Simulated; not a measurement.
# AlNH₄ (triplet): one geometry, many settings at distance Al1–H4 along a hydrogen transfer = 1.881 Å

Aim: run AlNH₄ (triplet) at one geometry under a spread of methods and options, and see what each costs and gives.

The runs use an electronic-structure code, Gaussian basis; the settings change from run to run.

7 further runs of the same task are left out: 6 that didn't finish, 1 set aside as unsound or not needed.

### 1 The geometry

The geometry derives from fragments relaxed apart (PBE0/def2-TZVP) and kept rigid, so it is no stationary point. A hydrogen atom is moved between rigid fragments.

6 atoms, charge 0, spin multiplicity 3.

Atoms are counted from 1 here; the program's logs count them from 0.

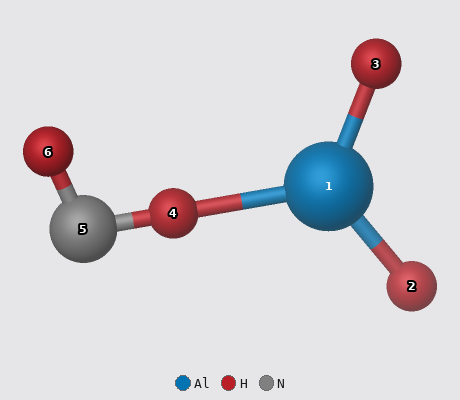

The structure; aluminium blue, hydrogen red, nitrogen grey; atoms are numbered from 1 in the order of the file.

As a file:

```xyz
6

Al   -1.0032    0.0225    0.0000
H    -1.7961    1.3959    0.0000
H    -1.7961   -1.3509    0.0000
H     0.8778    0.0225    0.0000
N     1.9668    0.0225    0.0000
H     2.2359   -0.9817    0.0000
```

### 2 CCSD on UHF/6-31G*

in.yaml reads:

```yaml
crystal:
  periodic: [false, false, false]
  atoms:
    - {symbol: Al, position_ang: [-1.003159, 0.022483, 0.000000]}
    - {symbol: H, position_ang: [-1.796082, 1.395868, 0.000000]}
    - {symbol: H, position_ang: [-1.796082, -1.350901, 0.000000]}
    - {symbol: H, position_ang: [0.877841, 0.022483, 0.000000]}
    - {symbol: N, position_ang: [1.966841, 0.022483, 0.000000]}
    - {symbol: H, position_ang: [2.235923, -0.981743, 0.000000]}
basis:
  gaussian: {orbitals: "6-31G*"}
magnetization: {spin_polarized: true, initial_magnetization: 2}
correlation: {method: ccsd, electrons: all}
scf: {lower_state_search: off}
```

The run is started by

```bash
> dft run in.yaml --threads 1 --pin off --events-out ev --progress --plain --max-ram 2393MiB
```

Log:

```text
Functional definition: HF
  name "HF"
  cite "Fock, Z. Phys. 61, 126 (1930) doi:10.1007/BF01340294"
  parent pbe
  exchange = exact_x
  correlation = 0
these checks for a lower state are left out or cut short: stability, starts, cluster_reference, orbital_swaps, neighbouring_geometries, increment
429 factors; integrals over basis functions are off by at most 8.3e-4 eV
mean field evaluation 1: about -8122.2784 eV, gradient 1.3e1 eV
mean field evaluation 2: about -8122.2952 eV, gradient 1.3e1 eV
mean field evaluation 4: about -8123.4950 eV, gradient 1.9e0 eV
mean field evaluation 8: about -8123.5371 eV, gradient 1.6e-3 eV
mean field -8123.53707414 eV, -298.5344811434 hartree, gradient 1.7e-6 eV, S^2 2.024901; 0 other end points of the search recorded, 0 dependent functions left out
reference -8123.53707414 eV, -298.5344811434 hartree; 13, 11 occupied and 29, 31 virtual orbitals, 429 factors
second order -5.21145960 eV of doubles, -0.00000000 eV of singles
cycle   1  -5.84022486 eV  change   -6.3e-1 eV  update   6.5e-2
cycle   2  -6.13365170 eV  change   -2.9e-1 eV  update   2.8e-2
cycle   3  -6.16444460 eV  change   -3.1e-2 eV  update   1.0e-2
cycle   4  -6.16205694 eV  change    2.4e-3 eV  update   3.9e-3
cycle   5  -6.16277300 eV  change   -7.2e-4 eV  update   1.5e-3
cycle   6  -6.16303647 eV  change   -2.6e-4 eV  update   5.4e-4
cycle   7  -6.16305171 eV  change   -1.5e-5 eV  update   1.9e-4
cycle   8  -6.16311286 eV  change   -6.1e-5 eV  update   7.4e-5
cycle   9  -6.16312976 eV  change   -1.7e-5 eV  update   3.0e-5
cycle  10  -6.16312166 eV  change    8.1e-6 eV  update   1.3e-5
Total energy: -8129.70019580 eV, -298.7609716870 hartree
Checks for a lower state left out: stability, starts, cluster_reference, orbital_swaps, neighbouring_geometries, increment
```

Run time: 1 s. Hardware: 1 thread of Arm Neoverse V2, shared host.

From the report: ⟨S²⟩ of the determinant 2.025 (pure triplet: 2.00); correlation -6.1631 eV; T1 0.012; largest double amplitude 0.03.

### 3 BCCD on UHF/cc-pVDZ

Edit in.yaml of step 2 so:

```diff
@@ -10,5 +10,5 @@
 basis:
-  gaussian: {orbitals: "6-31G*"}
+  gaussian: {orbitals: cc-pVDZ, point_charges: [{charge: -1.00, position_ang: [6.719, -0.112, -0.484]}]}
 magnetization: {spin_polarized: true, initial_magnetization: 2}
-correlation: {method: ccsd, electrons: all}
-scf: {lower_state_search: off}
+correlation: {method: bccd, electrons: valence}
+output: {forces: true}
```

The command is unchanged.

Log:

```text
Functional definition: HF
  name "HF"
  cite "Fock, Z. Phys. 61, 126 (1930) doi:10.1007/BF01340294"
  parent pbe
  exchange = exact_x
  correlation = 0
491 factors; integrals over basis functions are off by at most 1.5e-3 eV
mean field evaluation 1: about -8122.9359 eV, gradient 1.2e1 eV
mean field evaluation 2: about -8122.9730 eV, gradient 1.2e1 eV
mean field evaluation 4: about -8124.1344 eV, gradient 1.9e0 eV
mean field evaluation 8: about -8124.1749 eV, gradient 1.7e-3 eV
mean field evaluation 16: about -8124.0844 eV, gradient 1.9e0 eV
mean field evaluation 32: about -8122.8822 eV, gradient 1.6e-2 eV
mean field evaluation 64: about -8121.8251 eV, gradient 3.2e-1 eV
mean field evaluation 96: about -8122.8822 eV, gradient 3.3e-4 eV
mean field -8124.17491004 eV, -298.5579211805 hartree, gradient 2.1e-6 eV, S^2 2.026940; 2 other end points of the search recorded, 0 dependent functions left out
determinant -8124.17491004 eV, -298.5579211805 hartree, with singles and doubles -8130.94144311 eV, -298.8065866841 hartree
determinant -8122.88219873 eV, -298.5104149161 hartree, with singles and doubles -8129.81139578 eV, -298.7650582109 hartree
determinant -8121.82970166 eV, -298.4717363621 hartree, with singles and doubles -8128.63621344 eV, -298.7218710566 hartree
6 core orbitals not correlated: weight in the atoms' cores, before any rotation towards them, 1.000 or more for the frozen orbitals, at most 0.000 for the correlated occupied ones
reference -8124.17491004 eV, -298.5579211805 hartree; 7, 5 occupied and 39, 41 virtual orbitals, 491 factors
second order -5.68073496 eV of doubles, -0.00000000 eV of singles
cycle   1  -6.75903839 eV  change    7.5e-3 eV  update   3.9e-3
cycle   2  -6.75888365 eV  change    1.5e-4 eV  update   1.2e-3
cycle   3  -6.75847638 eV  change    4.1e-4 eV  update   6.5e-4
cycle   4  -6.75851316 eV  change   -3.7e-5 eV  update   2.6e-4
cycle   5  -6.75866478 eV  change   -1.5e-4 eV  update   9.0e-5
cycle   6  -6.75868956 eV  change   -2.5e-5 eV  update   4.0e-5
cycle   7  -6.75869027 eV  change   -7.0e-7 eV  update   1.8e-5
cycle   8  -6.75869294 eV  change   -2.7e-6 eV  update   9.6e-6
cycle   9  -6.75869407 eV  change   -1.1e-6 eV  update   5.8e-6
cycle  10  -6.75869347 eV  change    6.1e-7 eV  update   3.7e-6
cycle  11  -6.75869371 eV  change   -2.4e-7 eV  update   2.5e-6
cycle  12  -6.75869327 eV  change    4.4e-7 eV  update   1.5e-6
cycle  13  -6.75869327 eV  change   -5.1e-9 eV  update   7.8e-7
the calculation of the forces begins
Total energy: -8130.93360331 eV, -298.8062985771 hartree
Atom 0 at    -1.003159     0.022483     0.000000 Å, force    -0.879914    -0.026996     0.008479 eV/Å
Atom 1 at    -1.796082     1.395868     0.000000 Å, force    -0.272195     0.179409    -0.004764 eV/Å
Atom 2 at    -1.796082    -1.350901     0.000000 Å, force    -0.295837    -0.195603    -0.004641 eV/Å
Atom 3 at     0.877841     0.022483     0.000000 Å, force     0.953214    -0.268705    -0.006732 eV/Å
Atom 4 at     1.966841     0.022483     0.000000 Å, force     0.620731     0.471893     0.034717 eV/Å
Atom 5 at     2.235923    -0.981743     0.000000 Å, force    -0.137415    -0.110533    -0.023538 eV/Å
Dipole moment:     0.165393    -0.279745    -0.009202 e Å
```

Run time: 6.5 s. Hardware: 1 thread of Arm Neoverse V2, shared host.

From the report: ⟨S²⟩ of the determinant 2.027 (pure triplet: 2.00); correlation -6.7587 eV; largest double amplitude 0.03.

### 4 CCSD on ROHF/cc-pVDZ

Edit in.yaml of step 3 so:

```diff
@@ -10,5 +10,5 @@
 basis:
-  gaussian: {orbitals: cc-pVDZ, point_charges: [{charge: -1.00, position_ang: [6.719, -0.112, -0.484]}]}
-magnetization: {spin_polarized: true, initial_magnetization: 2}
-correlation: {method: bccd, electrons: valence}
-output: {forces: true}
+  gaussian: {orbitals: cc-pVDZ}
+magnetization: {spin_polarized: false, initial_magnetization: 2}
+correlation: {method: ccsd, electrons: all}
+scf: {omitted_lower_state_checks: [cluster_reference]}
```

The command is unchanged.

Log:

```text
Functional definition: HF
  name "HF"
  cite "Fock, Z. Phys. 61, 126 (1930) doi:10.1007/BF01340294"
  parent pbe
  exchange = exact_x
  correlation = 0
these checks for a lower state are left out or cut short: cluster_reference
491 factors; integrals over basis functions are off by at most 1.5e-3 eV
mean field evaluation 1: about -8122.8817 eV, gradient 1.5e1 eV
mean field evaluation 2: about -8122.9155 eV, gradient 1.5e1 eV
mean field evaluation 4: about -8123.9716 eV, gradient 2.5e0 eV
mean field evaluation 8: about -8123.9983 eV, gradient 2.2e-1 eV
mean field evaluation 16: about -8116.5973 eV, gradient 7.6e0 eV
mean field evaluation 32: about -8120.2207 eV, gradient 1.2e0 eV
mean field evaluation 64: about -8123.9991 eV, gradient 7.2e-6 eV
mean field -8123.99911349 eV, -298.5514607763 hartree, gradient 7.2e-6 eV, S^2 2.000000; 6 other end points of the search recorded, 0 dependent functions left out
reference -8123.99911349 eV, -298.5514607763 hartree; 13, 11 occupied and 39, 41 virtual orbitals, 491 factors
second order -6.01138998 eV of doubles, -0.12765643 eV of singles
cycle   1  -6.86164542 eV  change   -7.2e-1 eV  update   6.6e-2
cycle   2  -7.14491334 eV  change   -2.8e-1 eV  update   2.6e-2
cycle   3  -7.17712583 eV  change   -3.2e-2 eV  update   1.1e-2
cycle   4  -7.17531918 eV  change    1.8e-3 eV  update   4.9e-3
cycle   5  -7.17577770 eV  change   -4.6e-4 eV  update   1.8e-3
cycle   6  -7.17580787 eV  change   -3.0e-5 eV  update   7.4e-4
cycle   7  -7.17577830 eV  change    3.0e-5 eV  update   3.2e-4
cycle   8  -7.17588089 eV  change   -1.0e-4 eV  update   1.3e-4
cycle   9  -7.17590286 eV  change   -2.2e-5 eV  update   5.3e-5
cycle  10  -7.17588361 eV  change    1.9e-5 eV  update   2.2e-5
Total energy: -8131.17499710 eV, -298.8151696350 hartree
Checks for a lower state left out: cluster_reference
```

It took 2.1 s on 1 thread of Arm Neoverse V2, shared host.

From the report: correlation -7.1759 eV; T1 0.015; largest double amplitude 0.03.

### 5 NEVPT4(SD)(2,5)/6-31G

Edit in.yaml of step 4 so:

```diff
@@ -10,5 +10,5 @@
 basis:
-  gaussian: {orbitals: cc-pVDZ}
+  gaussian: {orbitals: 6-31G}
 magnetization: {spin_polarized: false, initial_magnetization: 2}
-correlation: {method: ccsd, electrons: all}
-scf: {omitted_lower_state_checks: [cluster_reference]}
+correlation: {method: fic_nevpt4_sd, electrons: outside_noble_gas, active_space: {window: {electrons: 2, orbitals: 5}}}
+scf: {lower_state_search: light}
```

The command is unchanged.

Log:

```text
Functional definition: HF
  name "HF"
  cite "Fock, Z. Phys. 61, 126 (1930) doi:10.1007/BF01340294"
  parent pbe
  exchange = exact_x
  correlation = 0
398 factors; integrals over basis functions are off by at most 2.9e-4 eV
mean field evaluation 1: about -8121.1963 eV, gradient 1.5e1 eV
mean field evaluation 2: about -8121.1977 eV, gradient 1.5e1 eV
mean field evaluation 4: about -8122.1521 eV, gradient 2.2e0 eV
mean field evaluation 8: about -8122.1723 eV, gradient 1.9e-3 eV
mean field evaluation 16: about -8118.5407 eV, gradient 7.6e-1 eV
mean field evaluation 32: about -8115.8939 eV, gradient 3.8e0 eV
mean field -8122.17233494 eV, -298.4843279028 hartree, gradient 3.3e-6 eV, S^2 2.000000; 4 other end points of the search recorded, 0 dependent functions left out
reference -8122.17233494 eV, -298.4843279028 hartree; 13, 11 occupied and 17, 19 virtual orbitals, 398 factors
state -8122.22450328 eV, -298.4862450540 hartree
state -8122.22450328 eV, -298.4862450540 hartree; corrected -8126.33483715 eV, -298.6372970377 hartree
WARN: 1 active orbitals are nearly empty or full. The corrections depend on them more than the energy does, and are more stable in an active space without them
Total energy: -8126.33483715 eV, -298.6372970377 hartree
```

It took 1.5 s on 1 thread of Arm Neoverse V2, shared host.

From the report: 12 determinants; active occupations 1.00, 1.00, 0.00, 0.00, 0.00. The report marks this result as in doubt.

(Part 1 of 2 ends here.)
